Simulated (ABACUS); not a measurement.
## Run report: Pb, single-point calculation at one volume of an equation of state

Pb (1 atom in the cell), computed with Kohn-Sham DFT of a periodic cell, LDA, PseudoDojo NC SR 0.4.1 LDA standard, no spin polarisation (ABACUS 3.10.1).

The structure derives from an entry of the Crystallography Open Database. It belongs to a series of runs on one base structure; here: volume scaled by 1.02.

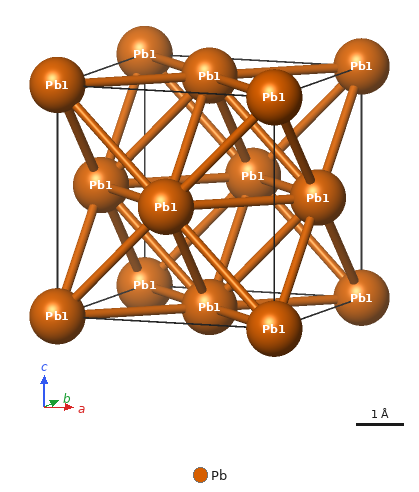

**Figure 1.** The structure (ball-and-stick view of the cell 4 times as large as that of the calculation, set on its symmetry axes, seen slightly off an axis; atoms are numbered from 1 in the order of the input).

**The input**
```
INPUT_PARAMETERS
suffix              Pb
calculation         scf
basis_type          pw
pseudo_dir          ./
symmetry            1
dft_functional      pz
ecutwfc             57
pseudo_rcut         10
nspin               1
nbands              11
ks_solver           dav
smearing_method     fd
smearing_sigma      0.00367493
scf_thr             1e-08
scf_nmax            100
mixing_type         broyden
mixing_beta         0.7
cal_force           1
cal_stress          1
kpar                4
```

**File STRU**
```
ATOMIC_SPECIES
Pb 207.2000 Pb.upf

LATTICE_CONSTANT
1.8897261246

LATTICE_VECTORS
0.0000000000 2.4914113386 2.4914113386
2.4914113386 0.0000000000 2.4914113386
2.4914113386 2.4914113386 0.0000000000

ATOMIC_POSITIONS
Cartesian

Pb
0.0
1
0.0000000000 0.0000000000 0.0000000000 1 1 1
```

**File KPT**
```
K_POINTS
0
Gamma
7 7 7 0 0 0
```

Launched with:
```bash
OMP_NUM_THREADS=1 mpirun -np 4 abacus > log
```

**What the program printed**
```
ABACUS v3.10.1

               Atomic-orbital Based Ab-initio Computation at UStc

 ------------------------------------------------------------------------------------

 READING GENERAL INFORMATION
                           global_out_dir = OUT.Pb/
                           global_in_card = INPUT
                               pseudo_dir = ./
                              orbital_dir =
                                    DSIZE = 4
                                    GSIZE = 1

 READING UNITCELL INFORMATION
                                    ntype = 1
                  lattice constant (Bohr) = 1.88973
              lattice constant (Angstrom) = 1

 READING ATOM TYPE 1
                               atom label = Pb
                      L=0, number of zeta = 1
                      L=1, number of zeta = 1
                      L=2, number of zeta = 1
             number of atom for this type = 1

                        TOTAL ATOM NUMBER = 1
CARTESIAN COORDINATES ( UNIT =       1.889726124600 Bohr ).
    atom                   x                   y                   z     mag                  vx                  vy                  vz
tauc_Pb1            0.0000000000        0.0000000000        0.0000000000  0.0000        0.0000000000        0.0000000000        0.0000000000

                          Volume (Bohr^3) = 208.719
                             Volume (A^3) = 30.929

 Lattice vectors: (Cartesian coordinate: in unit of a_0)
                   +0            +2.49141            +2.49141
             +2.49141                  +0            +2.49141
             +2.49141            +2.49141                  +0
 Reciprocal vectors: (Cartesian coordinate: in unit of 2 pi/a_0)
            -0.200689           +0.200689           +0.200689
            +0.200689           -0.200689           +0.200689
            +0.200689           +0.200689           -0.200689
 The esolver type has been set to : ksdft_pw

                PAO radial cut off (Bohr) = 10

 Read in pseudopotential file is Pb.upf
                     pseudopotential type = NC
          exchange-correlation functional = SLAPWNOGXNOGC
                 nonlocal core correction = 1
                        valence electrons = 14
                                     lmax = 2
                           number of zeta = 3
                     number of projectors = 6
                           L of projector = 0
                           L of projector = 0
                           L of projector = 1
                           L of projector = 1
                           L of projector = 2
                           L of projector = 2
 XC functional updated to : pz
          exchange-correlation functional = PZ
     initial pseudo atomic orbital number = 9

 SETUP THE ELECTRONS NUMBER
            electron number of element Pb = 14
      total electron number of element Pb = 14
            AUTOSET number of electrons:  = 14
                           occupied bands = 7
                                   NBANDS = 11
                                   NLOCAL = 9

%%%%%%%%%%%%%%%%%%%%%%%%%%%%%%%%%%%%%%%%%%%%%%%%%%%%%%%%%%%%%%%%%%%%%%%%%%%%%%%%%%%%%%%%%%%%%%%%%%%%%%%%%%
 Warning: the number of valence electrons in pseudopotential > 4 for Pb: [Xe] 4f14 5d10 6s2 6p2
 Pseudopotentials with additional electrons can yield (more) accurate outcomes, but may be less efficient.
 If you're confident that your chosen pseudopotential is appropriate, you can safely ignore this warning.
%%%%%%%%%%%%%%%%%%%%%%%%%%%%%%%%%%%%%%%%%%%%%%%%%%%%%%%%%%%%%%%%%%%%%%%%%%%%%%%%%%%%%%%%%%%%%%%%%%%%%%%%%%

 SETUP THE PLANE WAVE BASIS
 energy cutoff for charge/potential (unit:Ry) = 228
            fft grid for charge/potential = [ 36, 36, 36 ]
                        fft grid division = [ 1, 1, 1 ]
        big fft grid for charge/potential = [ 36, 36, 36 ]
                                     nbxx = 46656
                                     nrxx = 46656

 SETUP PLANE WAVES FOR CHARGE/POTENTIAL
                    number of plane waves = 12051
                         number of sticks = 691

 PARALLEL PW FOR CHARGE/POTENTIAL
     PROC   COLUMNS(POT)             PW
        1            691          12051
 --------------- sum -------------------
        1            691          12051
                            number of |g| = 172
                                  max |g| = 20.6214
                                  min |g| = 0

----------- Double Check Mixing Parameters Begin ------------
mixing_type: broyden
mixing_beta: 0.7
mixing_gg0: 1
mixing_gg0_min: 0.1
mixing_ndim: 8
----------- Double Check Mixing Parameters End ------------

 LATTICE VECTORS: (CARTESIAN COORDINATE: IN UNIT OF A0)
                   +0            +2.49141            +2.49141
             +2.49141                  +0            +2.49141
             +2.49141            +2.49141                  +0
                       right hand lattice = 1
                                   NORM_A = 3.52339
                                   NORM_B = 3.52339
                                   NORM_C = 3.52339
                           ALPHA (DEGREE) = 60
                           BETA  (DEGREE) = 60
                           GAMMA (DEGREE) = 60

 The lattice vectors have been changed (STRU_SIMPLE.cif)

(for optimal symmetric configuration:)
                             BRAVAIS TYPE = 3
                     BRAVAIS LATTICE NAME = 03. Cubic F (face-centered)
                                    ibrav = 3
                                    IBRAV = 3
                                  BRAVAIS = FACE CENTERED CUBIC
                       LATTICE CONSTANT A = 4.98282
Original cell was already a primitive cell.
                        ROTATION MATRICES = 48
              PURE POINT GROUP OPERATIONS = 48
                   SPACE GROUP OPERATIONS = 48
                              POINT GROUP = O_h
               POINT GROUP IN SPACE GROUP = O_h

 SETUP K-POINTS
                                    nspin = 1
                   Input type of k points = Monkhorst-Pack(Gamma)
                                   nkstot = 343
                       right hand lattice = 1
(for reciprocal lattice: )
                             BRAVAIS TYPE = 2
                     BRAVAIS LATTICE NAME = 02. Cubic I (body-centered)
                                    ibrav = 2
                       right hand lattice = 1
(for k-lattice: )
                             BRAVAIS TYPE = 2
                     BRAVAIS LATTICE NAME = 02. Cubic I (body-centered)
                                    ibrav = 2
                       right hand lattice = 1
                        ROTATION MATRICES = 48
                               nkstot_ibz = 20
K-POINTS REDUCTION ACCORDING TO SYMMETRY
     IBZ    DIRECT_X    DIRECT_Y    DIRECT_Z  WEIGHT  ibz2bz
       1  0.00000000  0.00000000  0.00000000  0.0029       0
       2  0.14285714  0.14285714  0.14285714  0.0233       1
       3  0.28571429  0.28571429  0.28571429  0.0233       2
       4  0.42857143  0.42857143  0.42857143  0.0233       3
       5  0.14285714  0.14285714  0.00000000  0.0175       8
       6  0.28571429  0.14285714  0.28571429  0.0700       9
       7  0.42857143  0.28571429  0.42857143  0.0700      10
       8 -0.42857143  0.42857143  0.42857143  0.0700      11
       9  0.42857143  0.28571429  0.28571429  0.0700      12
      10  0.28571429  0.14285714  0.14285714  0.0350      13
      11  0.28571429  0.28571429  0.00000000  0.0175      16
      12  0.42857143  0.42857143  0.14285714  0.0700      17
      13 -0.28571429  0.42857143  0.42857143  0.0700      18
      14 -0.42857143  0.28571429  0.28571429  0.0350      19
      15  0.42857143  0.42857143  0.00000000  0.0175      24
      16 -0.14285714  0.42857143  0.42857143  0.0350      25
      17  0.42857143  0.28571429  0.14285714  0.0700      66
      18 -0.42857143  0.42857143  0.28571429  0.1399      67
      19 -0.42857143  0.42857143  0.14285714  0.0700      74
      20 -0.28571429  0.42857143  0.28571429  0.0700      75

                               nkstot now = 20
[... K-POINTS DIRECT COORDINATES: 20 rows ...]

           k-point number in this process = 5
       minimum distributed K point number = 5
[... stars of the k points ...]

[... K-POINTS CARTESIAN COORDINATES: 5 rows ...]

[... K-POINTS DIRECT COORDINATES: 5 rows ...]

 SETUP PLANE WAVES FOR WAVE FUNCTIONS
     energy cutoff for wavefunc (unit:Ry) = 57
              fft grid for wave functions = [ 36, 36, 36 ]
                    number of plane waves = 1837
                         number of sticks = 199

 PARALLEL PW FOR WAVE FUNCTIONS
     PROC   COLUMNS(POT)             PW
        1            199           1837
 --------------- sum -------------------
        1            199           1837

 SETUP NONLOCAL PSEUDOPOTENTIALS IN PLANE WAVE BASIS
 Pb non-local projectors:
 projector 1 L=0
 projector 2 L=0
 projector 3 L=1
 projector 4 L=1
 projector 5 L=2
 projector 6 L=2
      TOTAL NUMBER OF NONLOCAL PROJECTORS = 18

 Init Non-Local PseudoPotential table :
 Init Non-Local-Pseudopotential done.

                                     npwx = 1507

 Make real space PAO into reciprocal space.
       max mesh points in Pseudopotential = 1001
     dq(describe PAO in reciprocal space) = 0.01
                                    max q = 910

 number of pseudo atomic orbitals for Pb is 3
WARNING: norm of atomic wavefunction # 3 of atomic type Pb is 0.99959, renormalized

 -------------------------------------------
 SELF-CONSISTENT
 -------------------------------------------
                                 init_chg = atomic

 PW ALGORITHM --------------- ION=   1  ELEC=   1--------------------------------
 Notice: Threshold on eigenvalues was too large.
 hsover_error=0.14 > DRHO=0.00243662
 Origin diag ethr = 0.01
 New diag ethr = 1.74044e-05

 Density error is 0.00242675497889
                          Error Threshold = 1.74044393648e-05
----------------------------------------------------------
     Energy           Rydberg                 eV
----------------------------------------------------------
 E_KohnSham     -140.5058220146      -1911.6797815729
 E_Harris       -140.8814142531      -1916.7899761400
 E_Fermi        0.7863877185         10.6993538094
----------------------------------------------------------

 PW ALGORITHM --------------- ION=   1  ELEC=   2--------------------------------

 Density error is 8.80023652838e-05
                          Error Threshold = 1.73339641349e-05
----------------------------------------------------------
     Energy           Rydberg                 eV
----------------------------------------------------------
 E_KohnSham     -140.5062913430      -1911.6861671134
 E_Harris       -140.5068996398      -1911.6944434153
 E_Fermi        0.7830251775         10.6536040917
----------------------------------------------------------

 PW ALGORITHM --------------- ION=   1  ELEC=   3--------------------------------

 Density error is 7.53834681474e-06
                          Error Threshold = 6.28588323456e-07
----------------------------------------------------------
     Energy           Rydberg                 eV
----------------------------------------------------------
 E_KohnSham     -140.5062970076      -1911.6862441831
 E_Harris       -140.5169647096      -1911.8313857155
 E_Fermi        0.7826443774         10.6484230407
----------------------------------------------------------

 PW ALGORITHM --------------- ION=   1  ELEC=   4--------------------------------

 Density error is 6.31990664085e-08
                          Error Threshold = 5.3845334391e-08
----------------------------------------------------------
     Energy           Rydberg                 eV
----------------------------------------------------------
 E_KohnSham     -140.5062977475      -1911.6862542502
 E_Harris       -140.5057116806      -1911.6782804014
 E_Fermi        0.7824018771         10.6451236538
----------------------------------------------------------

 PW ALGORITHM --------------- ION=   1  ELEC=   5--------------------------------

 Density error is 1.18987469286e-08
                          Error Threshold = 4.51421902918e-10
----------------------------------------------------------
     Energy           Rydberg                 eV
----------------------------------------------------------
 E_KohnSham     -140.5062977735      -1911.6862546050
 E_Harris       -140.5068878181      -1911.6942825731
 E_Fermi        0.7824124785         10.6452678945
----------------------------------------------------------

 PW ALGORITHM --------------- ION=   1  ELEC=   6--------------------------------

 Density error is 9.89562345984e-10
                          Error Threshold = 8.49910494901e-11
----------------------------------------------------------
     Energy           Rydberg                 eV
----------------------------------------------------------
 E_KohnSham     -140.5062977769      -1911.6862546502
 E_KS(sigma->0) -140.5061748143      -1911.6845816592
 E_Harris       -140.5061035712      -1911.6836123464
 E_band         -2.8390718107        -38.6275536573
 E_one_elec     -31.0859313383       -422.9457938376
 E_Hartree      25.4729036880        346.5766347620
 E_xc           -39.4579429205       -536.8528550779
 E_Ewald        -95.4350812810       -1298.4608945148
 E_entropy(-TS) -0.0002459250        -0.0033459819
 E_descf        0.0000000000         0.0000000000
 E_exx          0.0000000000         0.0000000000
 E_Fermi        0.7824101203         10.6452358094
----------------------------------------------------------

 charge density convergence is achieved
 final etot is -1911.6862547 eV
 EFERMI = 10.645235809 eV

 STATE ENERGY(eV) AND OCCUPATIONS    NSPIN == 1
 1/5 kpoint (Cartesian) = 0.0000 0.0000 0.0000 (1471 pws)
       1       -6.20462     0.00583090
       2       -6.20462     0.00583090
       3       -6.20462     0.00583090
       4       -6.06993     0.00583090
       5       -6.06993     0.00583090
       6      -0.924682     0.00583090
       7        17.9251    3.41744e-66
       8        17.9251    3.41744e-66
       9        17.9251    3.41744e-66
      10        20.8893        0.00000
      11        21.8696        0.00000

 2/5 kpoint (Cartesian) = 0.028670 0.028670 0.028670 (1492 pws)
       1       -6.20562      0.0466472
       2       -6.18134      0.0466472
       3       -6.18134      0.0466472
       4       -6.06787      0.0466472
       5       -6.06787      0.0466472
       6      -0.541540      0.0466472
       7        14.6665    5.50591e-37
       8        17.4968    1.43559e-61
       9        17.4968    1.43559e-61
      10        20.1857    6.33498e-85
      11        23.3882        0.00000

 3/5 kpoint (Cartesian) = 0.057340 0.057340 0.057340 (1507 pws)
       1       -6.21473      0.0466472
       2       -6.17292      0.0466472
       3       -6.17292      0.0466472
       4       -6.01781      0.0466472
       5       -6.01781      0.0466472
       6       0.587948      0.0466472
       7        10.4460      0.0457955
       8        16.7361    5.81474e-55
       9        16.7361    5.81474e-55
      10        19.7740    2.38618e-81
      11        21.9794        0.00000

 4/5 kpoint (Cartesian) = 0.086010 0.086010 0.086010 (1501 pws)
       1       -6.22784      0.0466472
       2       -6.19026      0.0466472
       3       -6.19026      0.0466472
       4       -5.95199      0.0466472
       5       -5.95199      0.0466472
       6        2.16109      0.0466472
       7        7.24222      0.0466472
       8        16.2277    1.51366e-50
       9        16.2277    1.51366e-50
      10        19.8966    2.05367e-82
      11        20.6353    7.86868e-89

 5/5 kpoint (Cartesian) = 0.0000 0.0000 0.057340 (1499 pws)
       1       -6.23397      0.0349854
       2       -6.15184      0.0349854
       3       -6.15184      0.0349854
       4       -6.10175      0.0349854
       5       -6.04783      0.0349854
       6      -0.414157      0.0349854
       7        15.5266    1.39712e-44
       8        16.2853    3.58855e-51
       9        16.2853    3.58855e-51
      10        19.4986    4.40744e-79
      11        21.3721        0.00000

------------------------------------------------------------------------------------------
 TOTAL-FORCE (eV/Angstrom)
------------------------------------------------------------------------------------------
                       Pb1         0.0000000000         0.0000000000         0.0000000000
------------------------------------------------------------------------------------------

----------------------------------------------------------------
 TOTAL-STRESS (KBAR)
----------------------------------------------------------------
       -24.2141131343        -0.0000000000        -0.0000000000
         0.0000000000       -24.2141131343        -0.0000000000
         0.0000000000        -0.0000000000       -24.2141131343
----------------------------------------------------------------
 TOTAL-PRESSURE: -24.214113 KBAR

 --------------------------------------------
 !FINAL_ETOT_IS -1911.6862546501899942 eV
 --------------------------------------------
```

**Standard output**
```
ABACUS
v3.10.1

               Atomic-orbital Based Ab-initio Computation at UStc

 dft_functional readin is: pz
 dft_functional in pseudopot file is: SLAPWNOGXNOGC
 Please make sure this is what you need

%%%%%%%%%%%%%%%%%%%%%%%%%%%%%%%%%%%%%%%%%%%%%%%%%%%%%%%%%%%%%%%%%%%%%%%%%%%%%%%%%%%%%%%%%%%%%%%%%%%%%%%%%
 Warning: the number of valence electrons in pseudopotential > 4 for Pb: [Xe] 4f14 5d10 6s2 6p2
 Pseudopotentials with additional electrons can yield (more) accurate outcomes, but may be less efficient.
 If you're confident that your chosen pseudopotential is appropriate, you can safely ignore this warning.
%%%%%%%%%%%%%%%%%%%%%%%%%%%%%%%%%%%%%%%%%%%%%%%%%%%%%%%%%%%%%%%%%%%%%%%%%%%%%%%%%%%%%%%%%%%%%%%%%%%%%%%%%

 UNIFORM GRID DIM        : 36 * 36 * 36
 UNIFORM GRID DIM(BIG)   : 36 * 36 * 36
 ---------------------------------------------------------
 Self-consistent calculations for electrons
 ---------------------------------------------------------
 SPIN    KPOINTS         PROCESSORS  THREADS
 1       20              4           4
 ---------------------------------------------------------
 Use plane wave basis
 ---------------------------------------------------------
 ELEMENT NATOM       XC
 Pb      1
 ---------------------------------------------------------
 Initial plane wave basis and FFT box
 ---------------------------------------------------------
 -------------------------------------------
 SELF-CONSISTENT :
 -------------------------------------------
 START CHARGE      : atomic
 ITER       ETOT/eV          EDIFF/eV         DRHO     TIME/s
 DA1     -1.91167978e+03   0.00000000e+00   2.4268e-03   0.42
 DA2     -1.91168617e+03  -6.38554045e-03   8.8002e-05   0.19
 DA3     -1.91168624e+03  -7.70697583e-05   7.5383e-06   0.16
 DA4     -1.91168625e+03  -1.00670826e-05   6.3199e-08   0.17
 DA5     -1.91168625e+03  -3.54737445e-07   1.1899e-08   0.23
 DA6     -1.91168625e+03  -4.52257838e-08   9.8956e-10   0.18
----------------------------------------------------------------
 TOTAL-STRESS (KBAR)
----------------------------------------------------------------
       -24.2141131343        -0.0000000000        -0.0000000000
         0.0000000000       -24.2141131343        -0.0000000000
         0.0000000000        -0.0000000000       -24.2141131343
----------------------------------------------------------------
 TOTAL-PRESSURE: -24.214113 KBAR
```

**Summary**

```tsv
quantity	value
outcome	converged
space group (tolerance 0.01 Å)	Fm-3m (225)
electrons treated	14
free energy	−1911.6863 eV
Fermi energy	10.645 eV
gap on the k-point mesh	none (metallic)
pressure	−2.42 GPa
largest force (length of the vector)	under 0.001 eV/Å
hardware	4 threads of Intel Xeon (Sapphire Rapids), 16 GiB of memory available, shared host
wall time	1.9 s (CPU time 7 s)
peak memory	0.36 GiB
```

Spin–orbit coupling is left out, which matters for Pb.
